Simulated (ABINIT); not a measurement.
# Optical-spectrum calculation of YSn3 (part 1 of 2)

YSn3 (Pm-3m, 4 atoms in the cell), computed with Kohn-Sham DFT of a periodic cell, LDA, HGH LDA semicore, no spin polarisation (ABINIT 10.8.3).

The structure derives from a Materials Project entry.

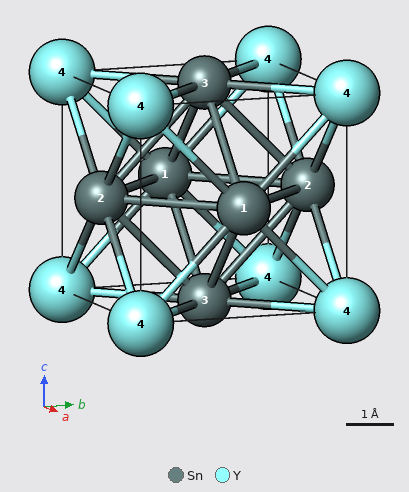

Figure 1. The input geometry (ball-and-stick view of the cell of the calculation, seen slightly off an axis; atoms are numbered from 1 in the order of the input). An atom can appear more than once, as a periodic image.

### Input
```
# Datasets
ndtset 3

# Pseudopotentials
pp_dirpath "./"
pseudos "Sn.hgh, Y_sc.hgh"

# Structure
acell 3*1.0 Angstrom
rprim
     4.7003297500     0.0000000000     0.0000000000
     0.0000000000     4.7003297500     0.0000000000
     0.0000000000     0.0000000000     4.7003297500
ntypat 2
znucl 50 39
natom 4
typat 1 1 1 2
xred
            0.0            1/2            1/2
            1/2            0.0            1/2
            1/2            1/2            0.0
            0.0            0.0            0.0

# Plane-wave basis
ecut 870.764360 eV

# k points
ngkpt 10 10 10
nshiftk 1
shiftk 0.5 0.5 0.5
istwfk *1

# Exchange and correlation
ixc 7

# Bands and occupations
occopt 6
tsmear 0.2 eV

# SCF cycle
nstep 80

# Output
iomode 3
prteig 0
prtebands 0

# Dataset 1: ground state
nband1 16
tolvrs1 1.0e-12
prtden1 1
prtwf1 0
kptopt1 1

# Dataset 2: empty bands at fixed density
iscf2 -3
getden2 1
nband2 28
nbdbuf2 4
tolwfr2 1.0e-12
nstep2 120
prtden2 0
kptopt2 1

# Dataset 3: wave functions and velocity matrix elements in the full zone
optdriver3 8
wfk_task3 "wfk_optics_fullbz"
getwfk3 2
nband3 24
kptopt3 1
prtevk3 1
inclvkb3 2
```

### File optic.abi
```
&FILES
 ddkfile_1 = 'runo_DS3_1_EVK.nc',
 ddkfile_2 = 'runo_DS3_2_EVK.nc',
 ddkfile_3 = 'runo_DS3_3_EVK.nc',
 wfkfile = 'runo_DS3_WFK.nc'
/
&PARAMETERS
 broadening = 0.001837,
 domega = 0.002,
 maxomega = 0.8,
 scissor = 0.000000,
 tolerance = 0.002
/
&COMPUTATIONS
 num_lin_comp = 1,
 lin_comp = 11,
 num_nonlin_comp = 0
/
```

Launch command:
```bash
abinit run.abi > log 2>&1
optic optic.abi > optic.log 2>&1
```

### The program's output
```
.Version 10.8.3 of ABINIT
 DATASET    1 : space group Pm -3 m (#221); Bravais cP (primitive cubic)
================================================================================
 Values of the parameters that define the memory need for DATASET  1.
     intxc =       0    ionmov =       0      iscf =       7    lmnmax =       6
     lnmax =       6     mgfft =      48  mpssoang =       3    mqgrid =    3001
     natom =       4  nloc_mem =       1    nspden =       1   nspinor =       1
    nsppol =       1      nsym =      48    n1xccc =       0    ntypat =       2
    occopt =       6   xclevel =       1
       mpw =        6078          nfft =      110592          nkpt =          35
================================================================================
================================================================================

 DATASET    2 : space group Pm -3 m (#221); Bravais cP (primitive cubic)
================================================================================
 Values of the parameters that define the memory need for DATASET  2.
     intxc =       0    ionmov =       0      iscf =      -3    lmnmax =       6
     lnmax =       6     mgfft =      48  mpssoang =       3    mqgrid =    3001
     natom =       4  nloc_mem =       1    nspden =       1   nspinor =       1
    nsppol =       1      nsym =      48    n1xccc =       0    ntypat =       2
    occopt =       6   xclevel =       1
       mpw =        6078          nfft =      110592          nkpt =          35
================================================================================
================================================================================

 DATASET    3 : space group Pm -3 m (#221); Bravais cP (primitive cubic)
================================================================================
 Values of the parameters that define the memory need for DATASET  3.
     intxc =       0    ionmov =       0      iscf =       7    lmnmax =       6
     lnmax =       6     mgfft =      48  mpssoang =       3    mqgrid =    3001
     natom =       4  nloc_mem =       1    nspden =       1   nspinor =       1
    nsppol =       1      nsym =      48    n1xccc =       0    ntypat =       2
    occopt =       6   xclevel =       1
       mpw =        6078          nfft =      110592          nkpt =          35
================================================================================
================================================================================

--------------------------------------------------------------------------------
------------- Echo of variables that govern the present computation ------------
--------------------------------------------------------------------------------
 -outvars: echo values of preprocessed input variables --------
            acell      1.8897261259E+00  1.8897261259E+00  1.8897261259E+00 Bohr
              amu      1.18710000E+02  8.89058500E+01
             ecut      3.20000000E+01 Hartree
           getden1          0
           getden2          1
           getden3          0
           getwfk1          0
           getwfk2          0
           getwfk3          2
             iscf1          7
             iscf2         -3
             iscf3          7
              ixc           7
           jdtset        1    2    3
         kptrlatt       10    0    0      0   10    0      0    0   10
          kptrlen      8.88233593E+01
            natom           4
            nband1         16
            nband2         28
            nband3         24
           nbdbuf1          0
           nbdbuf2          4
           nbdbuf3          0
           ndtset           3
            ngfft          48      48      48
             nkpt          35
            nstep1         80
            nstep2        120
            nstep3         80
             nsym          48
           ntypat           2
           occopt           6
        optdriver1          0
        optdriver2          0
        optdriver3          8
           prtden1          1
           prtden2          0
           prtden3          1
        prtebands           0
           prteig           0
           prtevk1          0
           prtevk2          0
           prtevk3          1
            prtwf1          0
            prtwf2          1
            prtwf3          1
            rprim      4.7003297500E+00  0.0000000000E+00  0.0000000000E+00
                       0.0000000000E+00  4.7003297500E+00  0.0000000000E+00
                       0.0000000000E+00  0.0000000000E+00  4.7003297500E+00
           shiftk      5.00000000E-01  5.00000000E-01  5.00000000E-01
          spgroup         221
           tolvrs1     1.00000000E-12
           tolvrs2     0.00000000E+00
           tolvrs3     0.00000000E+00
           tolwfr1     0.00000000E+00
           tolwfr2     1.00000000E-12
           tolwfr3     0.00000000E+00
           tsmear      7.34986444E-03 Hartree
            typat      1  1  1  2
         wfk_task1          0
         wfk_task2          0
         wfk_task3          7
           xangst      0.0000000000E+00  2.3501648750E+00  2.3501648750E+00
                       2.3501648750E+00  0.0000000000E+00  2.3501648750E+00
                       2.3501648750E+00  2.3501648750E+00  0.0000000000E+00
                       0.0000000000E+00  0.0000000000E+00  0.0000000000E+00
            xcart      0.0000000000E+00  4.4411679645E+00  4.4411679645E+00
                       4.4411679645E+00  0.0000000000E+00  4.4411679645E+00
                       4.4411679645E+00  4.4411679645E+00  0.0000000000E+00
                       0.0000000000E+00  0.0000000000E+00  0.0000000000E+00
             xred      0.0000000000E+00  5.0000000000E-01  5.0000000000E-01
                       5.0000000000E-01  0.0000000000E+00  5.0000000000E-01
                       5.0000000000E-01  5.0000000000E-01  0.0000000000E+00
                       0.0000000000E+00  0.0000000000E+00  0.0000000000E+00
            znucl       50.00000   39.00000

================================================================================

 chkinp: Checking input parameters for consistency, jdtset=   1.

 chkinp: Checking input parameters for consistency, jdtset=   2.

 chkinp: Checking input parameters for consistency, jdtset=   3.

================================================================================
== DATASET  1 ==================================================================

--- !DatasetInfo
iteration_state: {dtset: 1, }
dimensions: {natom: 4, nkpt: 35, mband: 16, nsppol: 1, nspinor: 1, nspden: 1, mpw: 6078, }
cutoff_energies: {ecut:  32.0, pawecutdg:  -1.0, }
electrons: {nelect:   2.30000000E+01, charge:   0.00000000E+00, occopt:   6.00000000E+00, tsmear:   7.34986444E-03, }
meta: {optdriver: 0, ionmov: 0, optcell: 0, iscf: 7, paral_kgb: 0, }
...

 Exchange-correlation functional for the present dataset will be:
  LDA: Perdew-Wang 92 LSD fit to Ceperley-Alder data - ixc=7
  J.P.Perdew and Y.Wang, PRB 45, 13244 (1992)

 Real(R)+Recip(G) space primitive vectors, cartesian coordinates (Bohr,Bohr^-1):
 R(1)=  8.8823359  0.0000000  0.0000000  G(1)=  0.1125830  0.0000000  0.0000000
 R(2)=  0.0000000  8.8823359  0.0000000  G(2)=  0.0000000  0.1125830  0.0000000
 R(3)=  0.0000000  0.0000000  8.8823359  G(3)=  0.0000000  0.0000000  0.1125830
 Unit cell volume ucvol=  7.0077981E+02 bohr^3
 Angles (23,13,12)=  9.00000000E+01  9.00000000E+01  9.00000000E+01 degrees

 getcut: wavevector=  0.0000  0.0000  0.0000  ngfft=  48  48  48
         ecut(hartree)=     32.000   => boxcut(ratio)=   2.12214

--- Pseudopotential description ------------------------------------------------
- pspini: atom type   1  psp file is ./Sn.hgh
  50.00000   4.00000     10605                znucl, zion, pspdat
    3    1    2    0      2001   0.00000      pspcod,pspxc,lmax,lloc,mmax,r2well

 pspatm : COMMENT -
  the projectors are not normalized,
  so that the KB energies are not consistent with
  definition in PRB44, 8503 (1991).
  However, this does not influence the results obtained hereafter.

- pspini: atom type   2  psp file is ./Y_sc.hgh
  39.00000  11.00000     10605                znucl, zion, pspdat
    3    1    2    0      2001   0.00000      pspcod,pspxc,lmax,lloc,mmax,r2well

 pspatm : COMMENT -
  the projectors are not normalized,
  so that the KB energies are not consistent with
  definition in PRB44, 8503 (1991).
  However, this does not influence the results obtained hereafter.

   2.77376921E+03                                ecore*ucvol(ha*bohr**3)
--------------------------------------------------------------------------------

================================================================================

--- !BeginCycle
iteration_state: {dtset: 1, }
solver: {iscf: 7, nstep: 80, nline: 4, wfoptalg: 0, }
tolerances: {tolvrs: 1.00E-12, }
...

     iter   Etot(hartree)      deltaE(h)  residm     vres2
 ETOT  1  -48.911798614988    -4.891E+01 3.234E-02 1.115E+03
 ETOT  2  -49.145087624072    -2.333E-01 1.382E-02 3.192E+02
 ETOT  3  -49.180977046651    -3.589E-02 6.058E-03 1.565E+00
 ETOT  4  -49.181236306079    -2.593E-04 7.052E-03 1.721E-02
 ETOT  5  -49.181241002818    -4.697E-06 1.447E-03 3.018E-03
 ETOT  6  -49.181241431969    -4.292E-07 1.812E-03 8.502E-06
 ETOT  7  -49.181241439514    -7.546E-09 5.297E-04 1.264E-07
 ETOT  8  -49.181241439914    -3.997E-10 1.195E-03 5.982E-09
 ETOT  9  -49.181241439941    -2.729E-11 3.129E-04 3.475E-09
 ETOT 10  -49.181241439946    -4.640E-12 5.992E-04 2.742E-11
 ETOT 11  -49.181241439945     1.265E-12 3.018E-04 1.101E-11
 ETOT 12  -49.181241439951    -5.990E-12 5.141E-04 1.178E-13

 At SCF step   12       vres2   =  1.18E-13 < tolvrs=  1.00E-12 =>converged.

 Cartesian components of stress tensor (hartree/bohr^3)
  sigma(1 1)=  1.55015081E-04  sigma(3 2)=  0.00000000E+00
  sigma(2 2)=  1.55015081E-04  sigma(3 1)=  0.00000000E+00
  sigma(3 3)=  1.55015081E-04  sigma(2 1)=  0.00000000E+00

--- !ResultsGS
iteration_state: {dtset: 1, }
comment   : Summary of ground state results
lattice_vectors:
- [  8.8823359,   0.0000000,   0.0000000, ]
- [  0.0000000,   8.8823359,   0.0000000, ]
- [  0.0000000,   0.0000000,   8.8823359, ]
lattice_lengths: [   8.88234,    8.88234,    8.88234, ]
lattice_angles: [ 90.000,  90.000,  90.000, ] # degrees, (23, 13, 12)
lattice_volume:   7.0077981E+02
convergence: {deltae: -5.990E-12, res2:  1.178E-13, residm:  5.141E-04, diffor: null, }
etotal    :  -4.91812414E+01
entropy   :   0.00000000E+00
fermie    :   1.30628216E-01
cartesian_stress_tensor: # hartree/bohr^3
- [  1.55015081E-04,   0.00000000E+00,   0.00000000E+00, ]
- [  0.00000000E+00,   1.55015081E-04,   0.00000000E+00, ]
- [  0.00000000E+00,   0.00000000E+00,   1.55015081E-04, ]
pressure_GPa:  -4.5607E+00
xred      :
- [  0.0000E+00,   5.0000E-01,   5.0000E-01, Sn]
- [  5.0000E-01,   0.0000E+00,   5.0000E-01, Sn]
- [  5.0000E-01,   5.0000E-01,   0.0000E+00, Sn]
- [  0.0000E+00,   0.0000E+00,   0.0000E+00,  Y]
cartesian_forces: # hartree/bohr
- [ -0.00000000E+00,  -0.00000000E+00,  -0.00000000E+00, ]
- [ -0.00000000E+00,  -0.00000000E+00,  -0.00000000E+00, ]
- [ -0.00000000E+00,  -0.00000000E+00,  -0.00000000E+00, ]
- [ -0.00000000E+00,  -0.00000000E+00,  -0.00000000E+00, ]
force_length_stats: {min:   0.00000000E+00, max:   0.00000000E+00, mean:   0.00000000E+00, }
...

 Integrated electronic density in atomic spheres:
```

Run time: the ABINIT run behind this (4 atoms in its input) took 4.1 min of wall time on one thread of AMD EPYC 9R45 (Zen 5). The host was shared with other jobs.
